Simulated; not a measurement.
**Al2O3 (R-3c):V_Al, thermodynamic levels from a 80-atom cell**

Aim: at which Fermi levels does V_Al in Al2O3 (R-3c) change its charge? The model is a cell of 80 host atoms with 1 Al taken out.

Main program and level: unnamed code; place-levels on PBEsol runs: charge-transition levels and formation energies with image-charge correction and potential alignment at the atomic sites; PAW set soft_1.

**What experiment says.**

For Al2O3, alpha (corundum) (high-purity reference sample), “Multi-petahertz electron interference in Cr:Al2O3 solid-state material” (2018, pmc:5906618) quotes earlier work: band gap (optical band gap of host from absorption) 8.7 eV [literature value quoted for a high-purity sample; optical absorption edge, temperature …].

Report form: the programs' logs are mostly left out.

### Step 1. Set-up

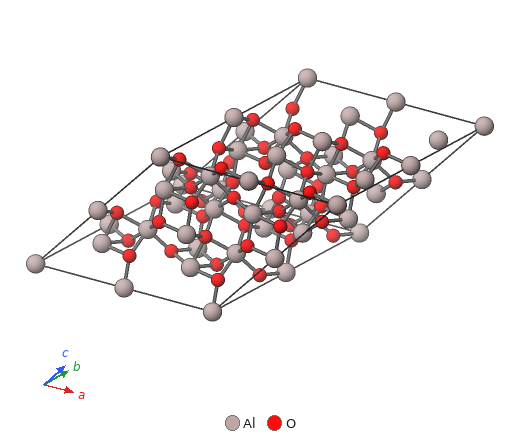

The cell as given, from a free direction (aluminium light grey, oxygen red). Bonds to atoms that aren't drawn are left out. Some periodic images of atoms are drawn too.

The cell holds 79 atoms: 31 Al and 48 O. Cell: a = 10.278 Å, b = 10.278 Å, c = 10.278 Å, α = 55.3°, β = 55.3°, γ = 55.3°. It derives from Al2O3 (space group R-3c). Nearest the centre at fractional (0.426, 0.426, 0.426): O19 at 1.86 Å, O48 at 1.86 Å, O25 at 1.86 Å, O46 at 1.97 Å, O17 at 1.97 Å, O24 at 1.97 Å, Al1 at 2.66 Å, Al62 at 2.80 Å.

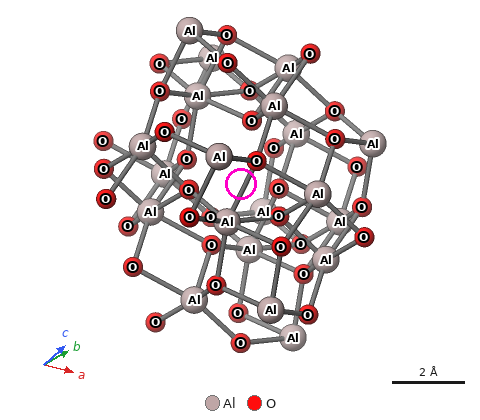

The atoms within 5 Å of the centre. A ring marks the centre wherever it is empty.

Screening for the image-charge correction: ε∞ = (3.29, 3.29, 3.26), ε0 = (9.66, 9.66, 11.75), from a response run on this crystal (DFPT, PBEsol) at that run's own cell.

The cell's shortest repeat is 9.5 Å.

### Step 2. What was run first

Levels follow from differences of total energies between charge states, each relaxed by itself.

Random displacements of about 0.05 Å break the site symmetry at the start, so that the relaxation can reach a distorted minimum if there is one. Forces are taken at one point at (¼, ¼, ¼). The cell holds 3 electrons more than the neutral one, with a uniform background that keeps it neutral on the whole.

The sampling was tested on the host first: at the k-points planned (1x1x1 shifted 0.25 0.25 0.25) its energy lies 0.004 eV an atom from the dense-mesh value, under the bound of 0.02 eV set for this test; that bounds the host's error, not the defect's.

One state's input; the others differ in charge, spin, start and seed, and in occupations where the table says so.

qm3.relax/input.yaml

```yaml
crystal:
  lattice:
    - [2.38665266, 1.37793456, 4.33762254]
    - [-2.38665266, 1.37793456, 4.33762254]
    - [0.0, -2.75586912, 4.33762254]
  atoms:
    - { symbol: Al, position: [0.6479532, 0.6479532, 0.6479532] }
    - { symbol: Al, position: [0.8520468, 0.8520468, 0.8520468] }
    - { symbol: Al, position: [0.1479532, 0.1479532, 0.1479532] }
    - { symbol: Al, position: [0.3520468, 0.3520468, 0.3520468] }
    - { symbol: O, position: [0.44416831, 0.05583169, 0.75] }
    - { symbol: O, position: [0.94416831, 0.25, 0.55583169] }
    - { symbol: O, position: [0.05583169, 0.75, 0.44416831] }
    - { symbol: O, position: [0.75, 0.44416831, 0.05583169] }
    - { symbol: O, position: [0.25, 0.55583169, 0.94416831] }
    - { symbol: O, position: [0.55583169, 0.94416831, 0.25] }
  supercell: [2, 2, 2]
  defects: [{ vacancy: 1 }]
total_charge: -3
basis:
  ecutwfc: 420
  xc_grid: 2
hamiltonian:
  xc: pbesol
  pseudopotentials: { kind: paw, paw: { folder: soft_1 }, xc_functional: pbe }
kpoints:
  mp_grid: { grid: [1, 1, 1], shift: [0.25, 0.25, 0.25] }
scf:
  occupations: { method: fixed }
  max_iter: 100
output:
  forces: true
  charged_corrections: { epsilon: [3.29, 3.29, 3.26], static_epsilon: [9.66, 9.66, 11.75] }
relax:
  f_tol: 0.02
  max_steps: 80
  random_displacement: { amplitude: 0.05, seed: 9086 }
checkpoint:
  write: "../qm3.relax.run"
  compress: false
  write_wavefunctions: true
  write_every: 100000
```

Command:

```sh
$ dft run input.yaml --threads 4 --pin off --max-ram 7536MiB --backend cpu --events-out ev --progress --plain --runs-dir out
```

Defect states can disperse in a cell of this size, so the energy is taken again at a 2×2×2 shifted mesh, on the relaxed structure.

The run of this state that the levels use, under PBEsol:

qm3.point/input.yaml

```yaml
crystal:
  checkpoint: "../qm3.relax.run"
  host: checkpoint
total_charge: -3
basis:
  ecutwfc: 420
  xc_grid: 2
hamiltonian:
  xc: pbesol
  pseudopotentials: { kind: paw, paw: { folder: soft_1 }, xc_functional: pbe }
kpoints:
  mp_grid: { grid: [2, 2, 2], shift: [0.5, 0.5, 0.5] }
scf:
  occupations: { method: fermi_dirac, width: 0.01 }
  max_iter: 100
output:
  forces: true
  eigenvalues: true
  charged_corrections:
    epsilon: [3.29, 3.29, 3.26]
    static_epsilon: [9.66, 9.66, 11.75]
    defect_position: [0.426023, 0.426023, 0.426023]
  eigenstates: { localisation: true }
  populations: true
  band_densities: [{ bands: [v1, v1] }, { bands: [c1, c1] }]
  write_density: true
  write_potential: true
  volumetric_format: npy
  elf: true
checkpoint:
  read: "../qm3.relax.run"
  write: "../qm3.point.run"
  compress: false
  write_wavefunctions: false
  write_every: 100000
```

Relaxations under PBEsol at one point at (¼, ¼, ¼); times on 4 threads of Intel Xeon Platinum 8259CL at 2.50GHz (Skylake/Cascade Lake), shared host:

```
charge  moment (μB)  occupations        outcome  steps  largest displacement against the far atoms (Å)     time
    −3            0        fixed      converged      5                                            0.21     42 s
    −2            1        fixed      converged      6                                            0.20  2.4 min
    −1            0        fixed      converged      7                                            0.16     74 s
    −1            2        fixed      converged      8                                            0.17  2.4 min
     0            1        fixed      converged      9                                            0.20  3.7 min
     0            3        fixed      converged      7                                            0.17  2.6 min
    +1            0        fixed  not converged      -                                               -     44 s
    +1            0  fermi-dirac      converged      6                                            0.18     73 s
    +1            2        fixed      converged     10                                            0.21  4.2 min
```

Single points under PBEsol at a 2×2×2 shifted mesh; times on 4 threads of Intel Xeon Platinum 8259CL at 2.50GHz (Skylake/Cascade Lake), shared host:

```
charge  moment (μB)  occupations    outcome     time
    −3            0  fermi-dirac  converged     67 s
    −2            1  fermi-dirac  converged  2.6 min
    −1            0  fermi-dirac  converged     59 s
    −1            2  fermi-dirac  converged  2.7 min
     0            1  fermi-dirac  converged  2.2 min
     0            3  fermi-dirac  converged  3.1 min
    +1            0  fermi-dirac  converged     64 s
    +1            2  fermi-dirac  converged  3.2 min
```

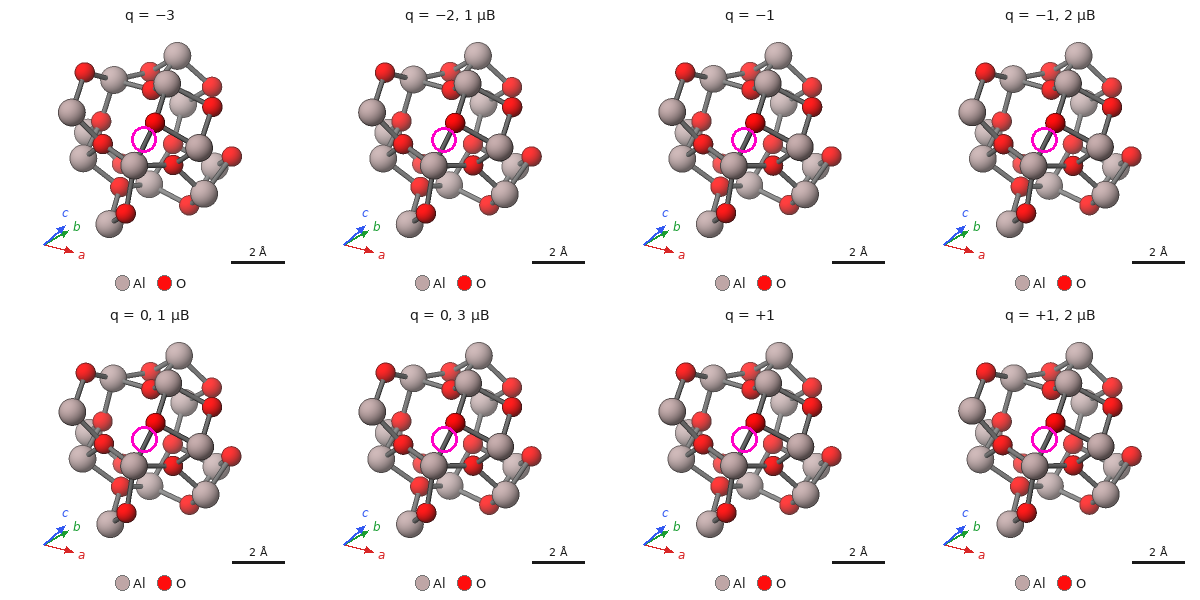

The structures near the centre after relaxation with PBEsol, by charge. A ring marks the centre wherever it is empty.

Distances (Å) from the ideal centre to the nearest atoms after relaxation with PBEsol:

```
charge  moment (μB)      1.      2.      3.      4.      5.      6.
    −3            0  O 2.00  O 2.00  O 2.01  O 2.12  O 2.12  O 2.12
    −2            1  O 2.01  O 2.01  O 2.01  O 2.11  O 2.11  O 2.11
    −1            0  O 2.02  O 2.02  O 2.02  O 2.12  O 2.12  O 2.12
    −1            2  O 2.02  O 2.02  O 2.03  O 2.11  O 2.11  O 2.12
     0            1  O 2.03  O 2.03  O 2.05  O 2.09  O 2.10  O 2.13
     0            3  O 2.02  O 2.02  O 2.03  O 2.12  O 2.12  O 2.13
    +1            0  O 2.03  O 2.03  O 2.04  O 2.11  O 2.12  O 2.12
    +1            2  O 2.01  O 2.01  O 2.03  O 2.10  O 2.14  O 2.17
```

### Step 3. place-levels, PBEsol

A charged cell interacts with its images and the background, and its potential has another zero than the host's. place-levels removes the first by a point-charge model, screened by the static dielectric constant since the ions have relaxed around the charge, and the second by comparing potentials at atoms far from the defect.

The host is a run of the defect-free crystal in the same cutoffs, grids and k-points, so that basis and sampling errors cancel in part in the differences. The host is run in a cell of 10 atoms on a matching mesh. Its band edges are searched through the zone by a band path, so the gap is smaller than, or equal to, that on the mesh. Chemical potentials are energies per atom of Al (fcc), run with the same functional and cutoff.

levels.point.yaml

```yaml
host:
  run: host.point.run
states: [qm3.point.run, qm2_M1.point.run, qm1.point.run, qm1_M2.point.run, q0_M1.point.run, q0_M3.point.run, qp1.point.run, qp1_M2.point.run]
geometry_from:
  qm3.point.run: qm3.relax.run
  qm2_M1.point.run: qm2_M1.relax.run
  qm1.point.run: qm1.relax.run
  qm1_M2.point.run: qm1_M2.relax.run
  q0_M1.point.run: q0_M1.relax.run
  q0_M3.point.run: q0_M3.relax.run
  qp1.point.run: qp1.relax_smeared.run
  qp1_M2.point.run: qp1_M2.relax.run
  host.point.run: host.relax.run
chemical_potentials:
  Al:
    energy: -524.554572
    dataset: <sha256 of the dataset>
epsilon: [3.29, 3.29, 3.26]
static_epsilon: [9.66, 9.66, 11.75]
vertical:
  - { from: qm3.point.run, to: qm3.point_neutral.run }
  - { from: qm1.point.run, to: qm1.point_neutral.run }
  - { from: qm1_M2.point.run, to: qm1_M2.point_neutral.run }
  - { from: qp1.point.run, to: qp1.point_neutral.run }
  - { from: qp1_M2.point.run, to: qp1_M2.point_neutral.run }
```

Command:

```sh
$ dft place-levels levels.point.yaml -- --threads 4 --pin off --max-ram 7536MiB
```

Run time: 1.6 s. Hardware: 4 threads of Intel Xeon Platinum 8259CL at 2.50GHz (Skylake/Cascade Lake), shared host.

Under PBEsol the gap is 6.04 eV, (+1/0) 0.00 (with band filling), (0/−1) 0.57, (−1/−2) 1.16, (−2/−3) 1.80 eV.

Levels between the charges placed, in eV above the valence top:

```
        gap (eV)  (+1/0)  (0/−1)  (−1/−2)  (−2/−3)
PBEsol      6.04    0.00    0.57     1.16     1.80
```

Corrections by state:

```
charge  moment (μB)  image terms and alignment (eV)  band filling (eV)                                ε used  over the lowest of its charge, as the program ranks them, band filling apart (eV)
    +1          2.0                          -0.172             -0.033  principal values (9.66, 9.66, 11.75)                                                                              0.000
     0          3.0                           0.000                  -                                     -                                                                              0.000
    −1          2.0                           0.555                  -  principal values (9.66, 9.66, 11.75)                                                                              0.000
    −2          1.0                           1.505                  -  principal values (9.66, 9.66, 11.75)                                                                              0.000
    −3          0.0                           2.864                  -  principal values (9.66, 9.66, 11.75)                                                                              0.000
    +1          0.0                          -0.206                  -  principal values (9.66, 9.66, 11.75)                                                                              0.332
     0          1.0                           0.000                  -                                     -                                                                              0.059
    −1          0.0                           0.560                  -  principal values (9.66, 9.66, 11.75)                                                                              0.196
```

The charged structures listed were also run neutral, and place-levels reads from each pair, by the potential or the spins, how wide the charge is by which they differ; that can be the carrier of either run.

```
charge  rms radius (Å)  spread where it is widest against the cell (Å)  wide from (Å)  reading
    +1             3.8                                            2.37           1.36     wide
    −1             2.8                                            1.62           1.36     wide
    −3             3.9                                            2.32           1.36     wide
```

The neutral runs of these pairs need not share the spin of the lowest neutral state, and very wide values only mean spread over the cell.

From the program's caveats on the states, each cut to its opening words:

- charge +1 (2 μB): it parts from the run at its places by a charge that spreads by about 2.4 Å along one vector (1.4 Å or more is wide), by its potential at epsilon [3.29, 3.29, [...]
- charge +1 (2 μB): a band-filling correction moves a carrier to the host's band edge, which changes its energy by -0.033 eV
- charge +1 (2 μB): its displacements don't fall off away from the defect: farther atoms stand 0.016 Å off the host's places
- charge +1 (2 μB): its moments are held at its close (magnetization.spin_locking), by a field of 0.050 eV a Bohr magneton, and its energy and levels are of the state that this [...]
- charge 0 (3 μB): its displacements don't fall off away from the defect: farther atoms stand 0.014 Å off the host's places
- charge −1 (2 μB): it parts from the run at its places by a charge that spreads by about 1.6 Å along one vector (1.4 Å or more is wide), by the spins about the atoms, where the [...]
- charge −2 (1 μB): how wide its charge is, is not read beside other atoms or cores, and a band state would take no correction
- charge −3: it parts from the run at its places by a charge that spreads by about 2.3 Å along one vector (1.4 Å or more is wide), by its potential at epsilon [3.29, 3.29, [...]
- charge +1: it parts from the run at its places by a charge that spreads by about 3.6 Å along one vector (1.4 Å or more is wide), by its potential at epsilon [3.29, 3.29, [...]
- charge +1: its displacements don't fall off away from the defect: farther atoms stand 0.017 Å off the host's places
- charge −1: it parts from the run at its places by a charge that spreads by about 2.2 Å along one vector (1.4 Å or more is wide), by its potential at epsilon [3.29, 3.29, [...]

The host's formation energy from the elements is -3.093 eV per atom; it sets how far the chemical potentials can move.

Limit set by the element alone; other compounds of these elements are not counted. Chemical potentials from the elements' reference states: Al 0.00 eV, O -5.15 eV. Formation energies (Al-rich), with the Fermi level at the valence top and at the conduction bottom (gap 6.04 eV):

```
charge  at valence top (eV)  at conduction bottom (eV)  correction included (eV)
    +1                12.38                      18.42                     -0.21
     0                12.38                      12.38                      0.00
    −1                12.95                       6.91                      0.55
    −2                14.12                       2.04                      1.50
    −3                15.91                      -2.20                      2.86
```

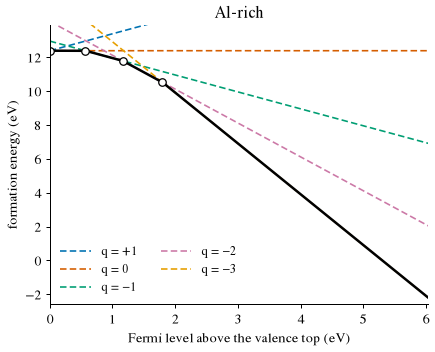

Formation energy against Fermi level; the thick line follows the lowest charge state and circles mark the transition levels.

[end of part 1 of 2]

[Logs are printed without paths, hosts, clocks, repeated set-up lines and the standing remarks that a program may print on its own settings, such as how far it seeks lower states.]

[Hosts, paths, dates, database ids (printed as entryN), source tags and the programs' standing remarks are cut or masked in the printed files.]

[Where a table of states has a column of steps, it counts the stored structures, which are thinned; the runs took as many ionic steps or more.]

[A defect's name tells the site on which it was built; relaxed atoms can leave that site.]

[For some hosts the program warned that the k-mesh of the response run may be too coarse for force constants and the static dielectric constant; such warnings are not shown here.]
